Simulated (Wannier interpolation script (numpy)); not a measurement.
# The intrinsic anomalous Hall effect of AlFe₃

AlFe₃ (space group Fm3̄m, No. 225), with a = 5.774 Å. The ferromagnetic state has a spin moment of 6.45 μB a primitive cell. PBE with spin–orbit coupling in the unnamed code, Wannier interpolation from 4 × 4 × 4 to 64 × 64 × 64 k-points, with Fermi occupations at 300 K. Moments lie along a face diagonal of the cube. Positive values count along the magnetisation (the majority spins point the other way).

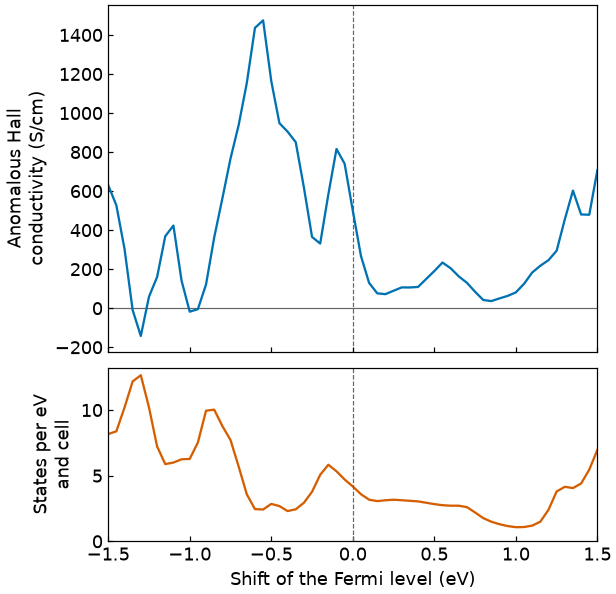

## Questions

1. How large is the anomalous Hall conductivity at the Fermi level?
2. Where does the curve lie farthest from zero?
3. Would a small change of filling matter?

## Answers

1. 499 S/cm.
2. At −0.55 eV, where it reaches 1470 S/cm.
3. Yes: within ±0.1 eV the value runs from 129 to 815 S/cm.

Other potentials or Wannier functions can move such values by a tenth or more. Small kinks in the curve can come from the finite mesh. Shifting the Fermi level leaves the bands as they are, which real doping does only roughly. The sum holds the intrinsic contribution only, without scattering.

Values given without a source come from calculations.

Cost of the run (Wannier interpolation script, sums over meshes up to 64×64×64, PBE, spin-orbit, AlFe3, 4 atoms, k-mesh 4×4×4, cutoff 980 eV): 3.6 min of wall time on 8 threads of Arm Neoverse V2, shared host. The earlier runs whose files it reads are not counted.
